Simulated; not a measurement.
# Lattice dynamics of CaO (Lime, Fm-3m), part 3 of 3

Aim: the vibrations of CaO (Lime, Fm-3m), their spectra, and whether the structure is stable.

DFT LDA, scalar-relativistic, plane waves, PAW; PAW set soft_1.

So far. Step 3 (Tight relaxation): The forces vanish by symmetry and the pressure is -0.003 GPa, within the tolerances set. The cell now holds 13.04 Å³/atom. Step 4 (Modes at Γ): Before it was imposed, the acoustic sum rule was missed by 7.7e-5 eV/Å² and the charge sum rule by 2.5e-4 e. Small misses are needed for a sound result but don't prove that mesh and cutoff are converged. The lowest optical mode is real, 291 cm⁻¹. The relaxed cell has a = 4.707 Å (conventional setting).

## 5. Response at finite wavevector (continued)

The partial phonon density of states has structure finer than the step of the table below, so its rows give means over 50 cm⁻¹, whole bins alone (the curve runs from -10 to 596 cm⁻¹). Peaks (cm⁻¹: height): Ca 199.5: 0.0261, 306.1: 0.0234; O 321.3: 0.0638.

Phonopy on the run's constants, 21x21x21 mesh, Gaussian sigma 4.3 cm-1. Interpolated from a 4×4×4 q mesh. The partial phonon density of states by wavenumber; means over each step; values in 1/cm⁻¹/cell:

```tsv
wavenumber (cm⁻¹)	Ca	O
50	3.2e-4	1.2e-4
100	0.00167	4.9e-4
150	0.00614	0.00109
200	0.0208	0.00157
250	0.0103	8.0e-4
300	0.0136	0.0202
350	0.00462	0.0181
400	4.0e-4	0.00495
450	5.4e-4	0.00616
500	9.5e-4	0.00463
550	6.3e-4	0.00180
```

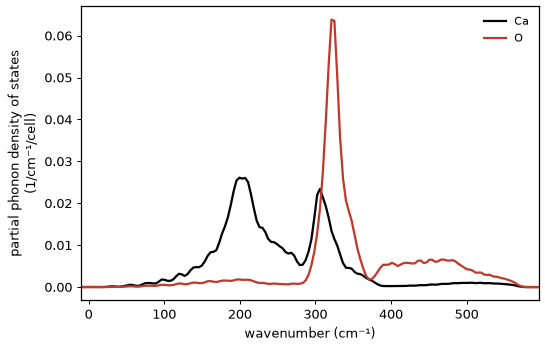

Partial phonon density of states, plotted against wavenumber.

Second derivatives of the energy by pair, one row for each kind of neighbour of each atom listed. Each entry sums the pair over the periodic images of the supercell that the q mesh stands for, and in a polar crystal it holds the long-range dipole part too. Force constants by pair, by row:

```tsv
atom	neighbour	distance (Å)	third of the trace (eV/Å²)	along the pair's line (eV/Å²)
Ca1	itself	0	9.898	–
Ca1	O	2.354	-1.061	-0.9567
Ca1	Ca	3.329	-0.2557	-2.092
Ca1	O	4.077	0.0042	0.535
Ca1	Ca	4.707	-0.1785	-0.7203
Ca1	O	5.263	0.0598	0.3657
Ca1	Ca	5.765	-0.0428	-0.2428
Ca1	Ca	6.657	-0.0404	-0.273
Ca1	O	7.061	0.0764	0.1713
O2	itself	0	7.742	–
O2	Ca	2.354	-1.061	-0.9567
O2	O	3.329	-0.0555	-1.051
O2	Ca	4.077	0.0042	0.535
O2	O	4.707	-0.241	-0.8444
O2	Ca	5.263	0.0598	0.3657
O2	O	5.765	-0.0305	-0.199
O2	O	6.657	-0.0666	-0.3098
O2	Ca	7.061	0.0764	0.1713
```

Harmonic thermodynamic functions per atom, from the density of states. Interpolated from a 4×4×4 q mesh. Thermodynamic functions, by row:

```tsv
T (K)	F_vib (meV/atom)	S (J/mol-atom/K)	C_V (J/mol-atom/K)
0	55.96	0	0
50	55.92	0.387	1.352
100	55.12	3.097	7.569
200	47.51	11.71	17.04
300	31.22	19.45	20.82
400	7.72	25.69	22.48
500	-21.65	30.81	23.32
600	-55.87	35.11	23.79
700	-94.21	38.8	24.09
800	-136.1	42.03	24.29
900	-181.2	44.9	24.42
1000	-229.1	47.48	24.52
```

Harmonic mean-square displacement, third of the trace. Interpolated from a 4×4×4 q mesh. Mean square displacements, by row:

```tsv
T (K)	Ca1 U_eq (Å²)	O2 U_eq (Å²)
0	0.0019	0.0032
100	0.00224	0.00343
300	0.00451	0.00553
600	0.00853	0.00987
```

Symmetry leaves 8 wavevectors to solve. The lowest mode among them, the acoustic zeros apart, lies at q = (0, 0, 0.25) and is real, 137 cm⁻¹.

## 6. Another isotope, element Ca, natural mass 40.078 amu

An isotope changes the mass and not the force constants, so no new electronic calculation is needed; the shifts show which modes move this element.

The same force constants with the mass of Ca changed from 40.078 to 47.953 u (phonopy, no LO-TO term). Both lists are sorted by frequency; levels can cross, so a row need not hold one and the same mode. Modes under 3 cm⁻¹ are left out. Isotope shifts, by row:

```tsv
q	rank	natural mass (cm⁻¹)	changed mass (cm⁻¹)
0 0 0	4	290.7	283.8
0 0 0	5	290.7	283.8
0 0 0	6	290.7	283.8
0 0 0.25	1	136.9	126.7
0 0 0.25	2	136.9	126.7
0 0 0.25	3	238.4	222.6
0 0 0.25	4	308.9	305.2
0 0 0.25	5	308.9	305.2
0 0 0.25	6	544.8	533.4
0 0 -0.5	1	189.5	173.2
0 0 -0.5	2	189.5	173.2
0 0 -0.5	3	324.4	324.4
0 0 -0.5	4	324.4	324.4
0 0 -0.5	5	383.6	350.7
0 0 -0.5	6	486.2	486.2
0 0.25 0.25	1	146.9	136.7
0 0.25 0.25	2	146.9	136.7
0 0.25 0.25	3	247.9	230.7
0 0.25 0.25	4	307.1	301.7
0 0.25 0.25	5	307.1	301.7
0 0.25 0.25	6	497.8	489.1
```

A mode of this element alone would shift by -8.58 %. The highest zone-centre frequency without the field goes from 290.7 to 283.8 cm⁻¹ (-2.4 %). The product of the frequency ratios over all optical modes at Γ is 0.931; the product rule, (m/m′)^(3k/2) (M′/M)^(3/2) with k = 1 such atoms and M the mass of the cell, gives 0.931.

## 7. Another isotope, element O, natural mass 15.999 amu

The same for O, from 16.00 to 18.00 u.

The same force constants with the mass of O changed from 15.999 to 17.999 u (phonopy, no LO-TO term). Both lists are sorted by frequency; levels can cross, so a row need not hold one and the same mode. Modes under 3 cm⁻¹ are left out. Isotope shifts, by row:

```tsv
q	rank	natural mass (cm⁻¹)	changed mass (cm⁻¹)
0 0 0	4	290.7	278.9
0 0 0	5	290.7	278.9
0 0 0	6	290.7	278.9
0 0 0.25	1	136.9	135.6
0 0 0.25	2	136.9	135.6
0 0 0.25	3	238.4	234.5
0 0 0.25	4	308.9	294
0 0 0.25	5	308.9	294
0 0 0.25	6	544.8	522.1
0 0 -0.5	1	189.5	189.5
0 0 -0.5	2	189.5	189.5
0 0 -0.5	3	324.4	305.8
0 0 -0.5	4	324.4	305.8
0 0 -0.5	5	383.6	383.6
0 0 -0.5	6	486.2	458.4
0 0.25 0.25	1	146.9	144.8
0 0.25 0.25	2	146.9	144.8
0 0.25 0.25	3	247.9	244.5
0 0.25 0.25	4	307.1	293.6
0 0.25 0.25	5	307.1	293.6
0 0.25 0.25	6	497.8	475.9
```

A mode of this element alone would shift by -5.72 %. The highest zone-centre frequency without the field goes from 290.7 to 278.9 cm⁻¹ (-4.1 %). The product of the frequency ratios over all optical modes at Γ is 0.883; the product rule, (m/m′)^(3k/2) (M′/M)^(3/2) with k = 1 such atoms and M the mass of the cell, gives 0.883.

## 8. Outcome

```json
{
  "space group after relaxation (within 0.01 Å)": "Fm-3m",
  "volume per atom": "13.0 Å³",
  "gap on the k-mesh": "3.45 eV",
  "highest optical mode at the zone centre (no LO-TO term)": "291 cm⁻¹",
  "top of the zone-centre spectrum with the field": "569 cm⁻¹",
  "lowest optical zone-centre mode": "291 cm⁻¹",
  "mean high-frequency dielectric constant": "3.88",
  "mean static dielectric constant": "14.9",
  "largest Born charge (third of the trace)": "2.37 e",
  "lowest mode on the q mesh (acoustic modes at Γ apart)": "137 cm⁻¹",
  "highest frequency on the path or at a solved wavevector": "569 cm⁻¹",
  "zero-point energy per atom": "56.0 meV",
  "heat capacity at 300 K": "20.8 J/(mol atoms K)",
  "vibrational entropy at 300 K": "19.4 J/(mol atoms K)",
  "Debye temperature (second moment)": "587 K",
  "imaginary modes on the 4×4×4 q mesh": "none"
}
```

**Reading.** The structure is a minimum as far as tested: no mode is imaginary at the 8 irreducible wavevectors of the 4×4×4 mesh, and the softest away from the acoustic zeros lies at 137 cm⁻¹. Without the field, the optical modes at Γ form one degenerate level at 291 cm⁻¹. The highest mode in this list at Γ, 290.7 cm⁻¹, is mostly motion of O (71 % of the kinetic energy). With the macroscopic field of the longitudinal modes the top of the zone-centre spectrum lies at 569 cm⁻¹, against 291 cm⁻¹ without it. Lattice motion raises the mean dielectric constant from 3.882 to 14.90. The strongest infrared line is at 291 cm⁻¹. No mode is Raman active to first order. The PAW files were made for PBE and serve the other functionals too. These are harmonic frequencies at zero temperature: anharmonic shifts, linewidths and thermal expansion are left out.

Measured cost: 24 s on 4 threads of Intel Xeon Platinum 8488C (Sapphire Rapids), shared host (DFPT phonons, LDA, CaO, 2 atoms, k-mesh 8×8×8, cutoff 420 eV, q-mesh 4×4×4).

[Logs are printed without paths, hosts, clocks, repeated set-up lines and the standing remarks that a program may print on its own settings, such as how far it seeks lower states.]

[Hosts, paths, dates, database ids (printed as entryN), source tags and the programs' standing remarks are cut or masked in the printed files.]
